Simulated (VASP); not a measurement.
**Which native defect does Gd3Sn7 form most easily?**

Aim: formation energies of the vacancies and antisites of Gd3Sn7, in the two limits of its composition. The start is a cell from a database of measured crystal structures.

Method: LDA, 4f electrons in the core; plane waves and PAW (Gd_3, Sn), in the first sound run; inputs show where later runs differ, in VASP 6.6.1.

**1. The host crystal**

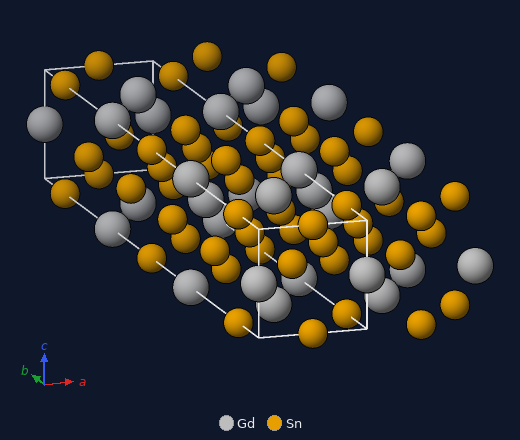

The cell as given, slightly off an axis (gadolinium light grey, tin orange). 2×1×1 cells are drawn. This picture shows the conventional cell, with its axes. Some periodic images of atoms are drawn too.

Structure file:

```xyz
10
Lattice="2.2298 -13.2582 0.0000 2.2298 13.2582 0.0000 0.0000 0.0000 4.3823" Properties=species:S:1:pos:R:3 pbc="T T T"
Gd    2.2298    4.8525    0.0000
Gd    2.2298   -4.8525    0.0000
Gd    0.0000    0.0000    2.1911
Sn    2.2298    0.0000    0.0000
Sn    2.2298    2.5721    2.1911
Sn    2.2298   -2.5721    2.1911
Sn    2.2298   10.7391    0.0000
Sn    2.2298  -10.7391    0.0000
Sn    2.2298    7.8223    2.1911
Sn    2.2298   -7.8223    2.1911
```

**2. The host at zero pressure**

The later steps need the crystal at this functional's own lattice; a raised cutoff keeps the stress reliable while the cell changes.

File INCAR:

```
SYSTEM = Gd3Sn7
PREC = Normal
ENCUT = 350
EDIFF = 1E-05
NELM = 120
ISMEAR = 1
SIGMA = 0.15
LREAL = Auto
ALGO = Fast
GGA = CA
NBANDS = 37
LASPH = .TRUE.
LORBIT = 11
LWAVE = .FALSE.
LCHARG = .FALSE.
KPAR = 8
IBRION = 2
NSW = 40
ISIF = 3
EDIFFG = -0.03
POTIM = 0.4
```

File POSCAR:

```
Gd3Sn7
1.0
    2.2298500000    -13.2581500000      0.0000000000
    2.2298500000     13.2581500000      0.0000000000
    0.0000000000      0.0000000000      4.3823000000
Gd Sn
3 7
Direct
    0.3170000000      0.6830000000      0.0000000000
    0.6830000000      0.3170000000      0.0000000000
    0.0000000000      0.0000000000      0.5000000000
    0.5000000000      0.5000000000      0.0000000000
    0.4030000000      0.5970000000      0.5000000000
    0.5970000000      0.4030000000      0.5000000000
    0.0950000000      0.9050000000      0.0000000000
    0.9050000000      0.0950000000      0.0000000000
    0.2050000000      0.7950000000      0.5000000000
    0.7950000000      0.2050000000      0.5000000000
```

File KPOINTS:

```
Automatic mesh
0
Gamma
4 4 4
0 0 0
```

PAW data sets: Gd_3 and Sn (PBE family, release 64).

On the command line:

```bash
> mpirun -np 8 vasp_std
```

Output:

```text
[banner, memory and clock lines left out]
running    8 mpi-ranks, on    1 nodes
 distrk:  each k-point on    1 cores,    8 groups
 distr:  one band on    1 cores,    1 groups

 POSCAR found type information on POSCAR GdSn
 POSCAR found :  2 types and      10 ions
|                                                                             |
|           W    W    AA    RRRRR   N    N  II  N    N   GGGG   !!!           |
|           W    W   A  A   R    R  NN   N  II  NN   N  G    G  !!!           |
|           W    W  A    A  R    R  N N  N  II  N N  N  G       !!!           |
|           W WW W  AAAAAA  RRRRR   N  N N  II  N  N N  G  GGG   !            |
|           WW  WW  A    A  R   R   N   NN  II  N   NN  G    G                |
|           W    W  A    A  R    R  N    N  II  N    N   GGGG   !!!           |
|                                                                             |
|     For optimal performance we recommend to set                             |
|       NCORE = 2 up to number-of-cores-per-socket                            |
|     NCORE specifies how many cores store one orbital (NPAR=cpu/NCORE).      |
|     This setting can greatly improve the performance of VASP for DFT.       |
|     The default, NCORE=1 might be grossly inefficient on modern             |
|     multi-core architectures or massively parallel machines. Do your        |
|     Unfortunately you need to use the default for GW and RPA                |
|     calculations (for HF NCORE is supported but not extensively tested      |
|     yet).                                                                   |
|                                                                             |

|                                                                             |
|               ----> ADVICE to this user running VASP <----                  |
|                                                                             |
|     You enforced a specific xc type in the INCAR file but a different       |
|     [... a line on the potential file left out ...]
|     I HOPE YOU KNOW WHAT YOU ARE DOING!                                     |
|                                                                             |

 LDA part: xc-table for (Slater(with rela. corr.)+CA(PZ))
 , standard interpolation
 POSCAR, INCAR and KPOINTS ok, starting setup
 FFT: planning ... GRIDC
 FFT: planning ... GRID_SOFT
 FFT: planning ... GRID
 WAVECAR not read
 entering main loop
       N       E                     dE             d eps       ncg     rms          rms(c)
DAV:   1     0.182886237522E+03    0.18289E+03   -0.18151E+04  1562   0.910E+02
DAV:   2    -0.365697135291E+02   -0.21946E+03   -0.21215E+03  1823   0.229E+02
DAV:   3    -0.533345394920E+02   -0.16765E+02   -0.16340E+02  2100   0.466E+01
DAV:   4    -0.537628853055E+02   -0.42835E+00   -0.42572E+00  2004   0.757E+00
DAV:   5    -0.537744563082E+02   -0.11571E-01   -0.11560E-01  2140   0.113E+00    0.363E+01
RMM:   6    -0.534042439397E+02    0.37021E+00   -0.31984E-01  1592   0.148E+00    0.214E+01
RMM:   7    -0.532860910148E+02    0.11815E+00   -0.47628E-01  1611   0.215E+00    0.117E+00
RMM:   8    -0.532407214515E+02    0.45370E-01   -0.89629E-02  1609   0.106E+00    0.390E-01
RMM:   9    -0.532381836818E+02    0.25378E-02   -0.17972E-02  1738   0.488E-01    0.161E-01
RMM:  10    -0.532382806302E+02   -0.96948E-04   -0.39127E-03  1793   0.206E-01    0.119E-01
RMM:  11    -0.532382974178E+02   -0.16788E-04   -0.96082E-04  1680   0.100E-01    0.659E-02
RMM:  12    -0.532382546906E+02    0.42727E-04   -0.19644E-04  1527   0.524E-02    0.983E-03
RMM:  13    -0.532382583837E+02   -0.36931E-05   -0.67919E-05  1362   0.231E-02
   1 F= -.53238258E+02 E0= -.53239497E+02  d E =-.532383E+02
 curvature:   0.00 expect dE= 0.000E+00 dE for cont linesearch  0.000E+00
 trial: gam= 0.00000 g(F)=  0.152E+00 g(S)=  0.261E+00 ort = 0.000E+00 (trialstep = 0.100E+01)
 search vector abs. value=  0.413E+00
 bond charge predicted
       N       E                     dE             d eps       ncg     rms          rms(c)
DAV:   1    -0.537990147941E+02   -0.56076E+00   -0.14057E+01  1582   0.168E+01    0.571E+00
RMM:   2    -0.535949418569E+02    0.20407E+00   -0.80191E-01  1732   0.383E+00    0.218E+00
RMM:   3    -0.535000495829E+02    0.94892E-01   -0.30592E-01  1680   0.227E+00    0.525E-01
RMM:   4    -0.534981485924E+02    0.19010E-02   -0.79965E-02  1903   0.112E+00    0.458E-01
RMM:   5    -0.534978620254E+02    0.28657E-03   -0.72139E-03  1808   0.403E-01    0.366E-01
RMM:   6    -0.534976655047E+02    0.19652E-03   -0.34270E-03  1721   0.226E-01    0.106E-01
RMM:   7    -0.534975006347E+02    0.16487E-03   -0.10508E-03  1647   0.151E-01    0.462E-02
RMM:   8    -0.534975194066E+02   -0.18772E-04   -0.37295E-04  1770   0.761E-02    0.344E-02
RMM:   9    -0.534975227171E+02   -0.33105E-05   -0.59882E-05  1392   0.312E-02
   2 F= -.53497523E+02 E0= -.53499350E+02  d E =-.259264E+00
[... from here on, the cycles between the ionic steps are left out ...]
   3 F= -.53510187E+02 E0= -.53512176E+02  d E =-.271928E+00
   4 F= -.53665381E+02 E0= -.53668722E+02  d E =-.155195E+00
   5 F= -.53702297E+02 E0= -.53705173E+02  d E =-.192110E+00
   6 F= -.53702619E+02 E0= -.53705693E+02  d E =-.192432E+00
   7 F= -.53719166E+02 E0= -.53722724E+02  d E =-.165475E-01
   8 F= -.53720747E+02 E0= -.53724253E+02  d E =-.181287E-01
   9 F= -.53727799E+02 E0= -.53731497E+02  d E =-.705128E-02
  10 F= -.53730578E+02 E0= -.53733984E+02  d E =-.983094E-02
  11 F= -.53730960E+02 E0= -.53734488E+02  d E =-.102126E-01
  12 F= -.53733768E+02 E0= -.53737344E+02  d E =-.280828E-02
  13 F= -.53734665E+02 E0= -.53738294E+02  d E =-.370475E-02
  14 F= -.53735390E+02 E0= -.53739055E+02  d E =-.725170E-03
  15 F= -.53735456E+02 E0= -.53739114E+02  d E =-.791322E-03
 curvature:  -1.12 expect dE=-0.552E-03 dE for cont linesearch -0.202E-05
 trial: gam= 0.47325 g(F)=  0.299E-03 g(S)=  0.191E-03 ort =-0.578E-04 (trialstep = 0.167E+01)
 search vector abs. value=  0.852E-03
 bond charge predicted
       N       E                     dE             d eps       ncg     rms          rms(c)
DAV:   1    -0.537355061588E+02   -0.48229E-04   -0.66558E-02  1599   0.112E+00    0.152E-01
RMM:   2    -0.537358337189E+02   -0.32756E-03   -0.42463E-03  1768   0.289E-01    0.583E-02
RMM:   3    -0.537359029333E+02   -0.69214E-04   -0.87558E-04  1943   0.131E-01    0.346E-02
RMM:   4    -0.537359088997E+02   -0.59664E-05   -0.86297E-05  1453   0.398E-02
  16 F= -.53735909E+02 E0= -.53739574E+02  d E =-.452808E-03
 trial-energy change:   -0.000453  1 .order   -0.000444   -0.000773   -0.000116
 step:   1.9615(harm=  1.9615)  dis= 0.00478  next Energy=   -53.735911 (dE=-0.455E-03)
 reached required accuracy - stopping structural energy minimisation
```

Elapsed: 4.5 min, on 8 MPI ranks of Intel Xeon Platinum 8259CL at 2.50GHz (Skylake/Cascade Lake), shared host; peak memory 2.7 GiB; 35 min of CPU time.

Lines that name or quote the potential files are left out of all logs, and their timing lines are given in words.

OUTCAR, selected parts (step 2):

```text
ion  position               nearest neighbor table
   1  0.317  0.683  0.000-   5 3.16   5 3.16  10 3.18  10 3.18  10 3.18  10 3.18   8 3.23   8 3.23
                             9 3.69   9 3.69
   2  0.683  0.317  0.000-   6 3.16   6 3.16   9 3.18   9 3.18   9 3.18   9 3.18   7 3.23   7 3.23
                            10 3.69  10 3.69
   3  0.000  0.000  0.500-   4 3.13   4 3.13   4 3.13   4 3.13   7 3.34   8 3.34   8 3.34   7 3.34
                             6 3.40   5 3.40   6 3.40   5 3.40
   4  0.500  0.500  0.000-   3 3.13   3 3.13   3 3.13   3 3.13   7 3.36   8 3.36   7 3.36   8 3.36
                             6 3.38   5 3.38   5 3.38   6 3.38
   5  0.403  0.597  0.500-   8 3.13   8 3.13   8 3.13   8 3.13   1 3.16   1 3.16   4 3.38   4 3.38
                             3 3.40   3 3.40  10 3.63  10 3.63
   6  0.597  0.403  0.500-   7 3.13   7 3.13   7 3.13   7 3.13   2 3.16   2 3.16   4 3.38   4 3.38
                             3 3.40   3 3.40   9 3.63   9 3.63
   7  0.095  0.905  0.000-   6 3.13   6 3.13   6 3.13   6 3.13   2 3.23   2 3.23   3 3.34   3 3.34
                             4 3.36   4 3.36   9 3.65   9 3.65
   8  0.905  0.095  0.000-   5 3.13   5 3.13   5 3.13   5 3.13   1 3.23   1 3.23   3 3.34   3 3.34
                             4 3.36   4 3.36  10 3.65  10 3.65
   9  0.205  0.795  0.500-   2 3.18   2 3.18   2 3.18   2 3.18  10 3.27  10 3.27   6 3.63   6 3.63
                             7 3.65   7 3.65   1 3.69   1 3.69
  10  0.795  0.205  0.500-   1 3.18   1 3.18   1 3.18   1 3.18   9 3.27   9 3.27   5 3.63   5 3.63
                             8 3.65   8 3.65   2 3.69   2 3.69

  LATTYP: Found a base centered orthorhombic cell.
 ALAT       =     4.4597000000
 B/A-ratio  =     5.9457586833
 C/A-ratio  =     0.9826445725

 Subroutine GETGRP returns: Found  8 space group operations
 (whereof  8 operations were pure point group operations)

The static configuration has the point symmetry D_2h.

 Found     21 irreducible k-points:

   k-points           NKPTS =     21   k-points in BZ     NKDIM =     21   number of bands    NBANDS=     37

   dimension x,y,z NGX =    64 NGY =   64 NGZ =   20
   dimension x,y,z NGXF=   128 NGYF=  128 NGZF=   40

   ENCUT  =  350.0 eV  25.72 Ry    5.07 a.u.  20.51 20.51  6.68*2*pi/ulx,y,z

   NELECT =      55.0000    total number of electrons

 k-points in reciprocal lattice and weights: Automatic mesh
   0.00000000  0.00000000  0.00000000       0.016
   0.25000000 -0.00000000  0.00000000       0.062
   0.50000000 -0.00000000  0.00000000       0.031
   0.25000000  0.25000000  0.00000000       0.031
   0.50000000  0.25000000  0.00000000       0.062
  -0.25000000  0.25000000  0.00000000       0.031
   0.50000000  0.50000000  0.00000000       0.016
   0.00000000  0.00000000  0.25000000       0.031
   0.25000000 -0.00000000  0.25000000       0.125
[...]
-0.25000000  0.25000000  0.50000000       0.031
   0.50000000  0.50000000  0.50000000       0.016

 average (electrostatic) potential at core
       1 -33.5738       2 -33.5738       3 -33.5482       4 -43.2250       5 -43.0277
       6 -43.0277       7 -43.0046       8 -43.0046       9 -42.7303      10 -42.7303

 E-fermi :   5.4416

 k-point     1 :       0.0000    0.0000    0.0000
  band No.  band energies     occupation
    ...
     23       4.1819      2.00000
     24       4.2037      2.00000
     25       4.4837      2.00000
     26       4.9718      2.00009
     27       5.1698      2.02796
     28       6.4941     -0.00000
     29       6.4977     -0.00000
     30       6.5537     -0.00000
     31       7.0986     -0.00000
     32       7.1289     -0.00000
    ...

 k-point     2 :       0.2500   -0.0000    0.0000
  band No.  band energies     occupation
    ...
     24       4.3880      2.00000
     25       4.5316      2.00000
     26       5.0104      2.00037
     27       5.2143      2.05393
     28       5.3433      1.88685
     29       5.6540     -0.06234
     30       6.2616     -0.00000
     31       6.7653     -0.00000
     32       6.9446     -0.00000
     33       7.2182     -0.00000
    ...

 k-point     3 :       0.5000   -0.0000    0.0000
  band No.  band energies     occupation
    ...
     23       4.0981      2.00000
     24       4.2065      2.00000
     25       4.9367      2.00002
     26       5.3852      1.58907
     27       5.4265      1.16923
     28       5.6611     -0.05849
     29       5.7505     -0.01314
     30       6.1968     -0.00000
     31       6.5037     -0.00000
     32       6.5069     -0.00000
    ...

  Total        0.0747735      0.0722264      0.0341507     -0.0000000      0.0000000      0.0000000
  in kB        0.4858115      0.4692626      0.2218807     -0.0000000      0.0000000      0.0000000
  external PRESSURE =       0.3923182 kB  Pullay stress =       0.0000000 kB

  energy-cutoff  :      350.00
  volume of cell :      246.60
      direct lattice vectors                 reciprocal lattice vectors
     2.181862048-12.949602264  0.000000000     0.229162059 -0.038611224  0.000000000
     2.181862048 12.949602264  0.000000000     0.229162059  0.038611224  0.000000000
     0.000000000  0.000000000  4.363921366     0.000000000  0.000000000  0.229151700

 POSITION                                       TOTAL-FORCE (eV/Angst)
 -----------------------------------------------------------------------------------
      2.18186      4.88682      0.00000         0.000000      0.001076      0.000000
      2.18186     -4.88682      0.00000         0.000000     -0.001076      0.000000
      0.00000      0.00000      2.18196         0.000000      0.000000      0.000000
      2.18186      0.00000      4.36392         0.000000      0.000000      0.000000
      2.18186      2.51260      2.18196         0.000000     -0.008551      0.000000
      2.18186     -2.51260      2.18196         0.000000      0.008551      0.000000
      2.18186     10.43534      0.00000         0.000000      0.007416     -0.000000
      2.18186    -10.43534      4.36392         0.000000     -0.007416      0.000000
      2.18186      7.46972      2.18196         0.000000      0.021609      0.000000
      2.18186     -7.46972      2.18196         0.000000     -0.021609      0.000000
 -----------------------------------------------------------------------------------
    total drift:                                0.000000     -0.000000      0.000000

  FREE ENERGIE OF THE ION-ELECTRON SYSTEM (eV)
  ---------------------------------------------------
  free  energy   TOTEN  =       -53.7359088997 eV

  energy  without entropy=      -53.7469027153  energy(sigma->0) =      -53.73957350

 reached required accuracy - stopping structural energy minimisation

 total charge
# of ion       s       p       d       tot
------------------------------------------
    1        0.220   6.365   1.308   7.893
    2        0.220   6.365   1.308   7.893
    3        0.222   6.359   1.401   7.983
    4        1.486   1.608   0.133   3.227
    5        1.446   1.636   0.128   3.209
    6        1.446   1.636   0.128   3.209
    7        1.447   1.641   0.125   3.213
    8        1.447   1.641   0.125   3.213
    9        1.436   1.786   0.110   3.332
   10        1.436   1.786   0.110   3.332
--------------------------------------------------
tot         10.806  30.822   4.876  46.504

[... 3 further parts left out ...]
```

The data set Gd_3 holds the 4f electrons frozen in the core, so no f bands or f moments appear. This run has no spin polarisation. Its electron count is odd, so without a moment it is a metal by construction. The k-mesh is coarse for a metal. The PAW data sets were made with PBE, a small mismatch for LDA. The data set Sn keeps the semicore shell frozen, which is cheaper and a little less accurate. The run keeps the 8 symmetry operations of its start, so it cannot find a distortion of lower symmetry.

Relaxation path:

| step | energy less that of the first step (eV) | largest force (eV/Å) | pressure (GPa) | volume (Å³) |
| --- | --- | --- | --- | --- |
| 1 | 0.0000 | 1.0696 | -2.86 | 259.11 |
| 2 | -0.2593 | 0.9758 | 0.63 | 245.48 |
| 3 | -0.2719 | 0.9182 | 1.74 | 241.84 |
| 4 | -0.4271 | 0.4581 | 1.22 | 242.84 |
| 5 | -0.4640 | 0.2337 | 1.03 | 243.68 |
| 6 | -0.4644 | 0.2169 | 1.01 | 243.60 |
| 7 | -0.4809 | 0.1257 | -0.65 | 248.89 |
| 8 | -0.4825 | 0.1415 | -0.30 | 247.62 |
| 9 | -0.4895 | 0.1119 | -0.12 | 247.13 |
| 10 | -0.4923 | 0.0809 | 0.17 | 246.31 |
| 11 | -0.4927 | 0.0884 | 0.09 | 246.52 |
| 12 | -0.4955 | 0.0591 | -0.02 | 246.88 |
| 13 | -0.4964 | 0.0482 | -0.15 | 247.24 |
| 14 | -0.4971 | 0.0515 | 0.12 | 246.27 |
| 15 | -0.4972 | 0.0516 | 0.08 | 246.47 |
| 16 | -0.4977 | 0.0216 | 0.04 | 246.60 |

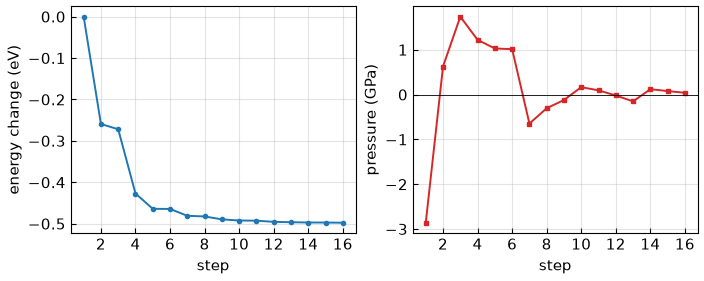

Energy and pressure along the relaxation.

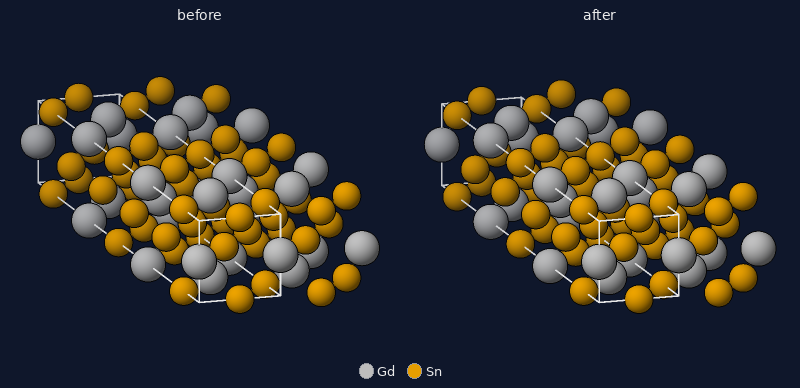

Before and after, at one scale.

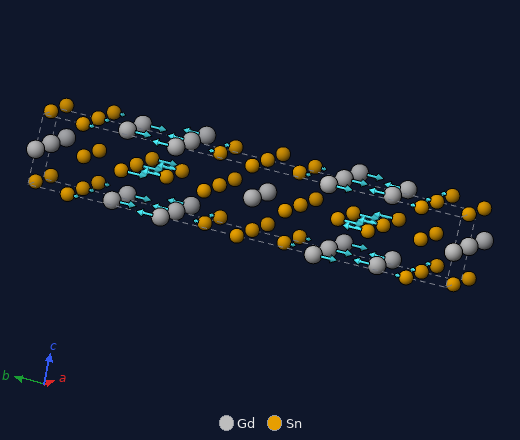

Displacements in the relaxation, exaggerated, measured against the changing cell; the longest in the cell stands for 0.17 Å. 2×1×1 conventional cells are drawn. Some periodic images of atoms are drawn too.

| conventional cell, symmetrised | before | after | change |
| --- | --- | --- | --- |
| a (Å) | 4.460 | 4.364 | -2.2 % |
| b (Å) | 26.516 | 25.899 | -2.3 % |
| c (Å) | 4.382 | 4.364 | -0.4 % |
| volume (Å³/atom) | 25.91 | 24.66 | -4.8 % |

The atoms that moved most (Å, as changes of fractional coordinates times the final cell):

| atom | dx | dy | dz | length |
| --- | --- | --- | --- | --- |
| Sn10 | 0.000 | 0.171 | 0.000 | 0.171 |
| Sn9 | 0.000 | -0.171 | 0.000 | 0.171 |
| Gd1 | 0.000 | 0.147 | 0.000 | 0.147 |
| Gd2 | 0.000 | -0.147 | 0.000 | 0.147 |
| Sn7 | 0.000 | -0.054 | 0.000 | 0.054 |
| Sn8 | 0.000 | 0.054 | 0.000 | 0.054 |

Final coordinates:

```xyz
10
Lattice="2.1819 -12.9496 0.0000 2.1819 12.9496 0.0000 0.0000 0.0000 4.3639" Properties=species:S:1:pos:R:3 pbc="T T T"
Gd    2.1819    4.8868    0.0000
Gd    2.1819   -4.8868    0.0000
Gd    0.0000    0.0000    2.1820
Sn    2.1819    0.0000    0.0000
Sn    2.1819    2.5126    2.1820
Sn    2.1819   -2.5126    2.1820
Sn    2.1819   10.4353    0.0000
Sn    2.1819  -10.4353    0.0000
Sn    2.1819    7.4697    2.1820
Sn    2.1819   -7.4697    2.1820
```

This step gave:

* electronic cycles: 108
* electrons: 55
* free energy (TOTEN): -53.7359 eV
* energy at zero smearing: -53.7396 eV
* Fermi energy: 5.442 eV
* metallic: yes

The run ended after 16 ionic steps, 0.498 eV below its first step, once forces and stress met EDIFFG = -0.03.

(Part 1 of 7 ends here.)

[Lines on the potential files, build, host, timing and source positions are cut from VASP's logs without a mark.]

[Logs are printed without paths, hosts, clocks, repeated set-up lines and the standing remarks that a program may print on its own settings, such as how far it seeks lower states.]

[Hosts, paths, dates, database ids (printed as entryN), source tags and the programs' standing remarks are cut or masked in the printed files.]

[Runs that stopped without an error message from VASP are left out.]

[In band tables of VASP the shares of atoms and orbitals are scaled to a sum of 1 inside the atoms' spheres.]
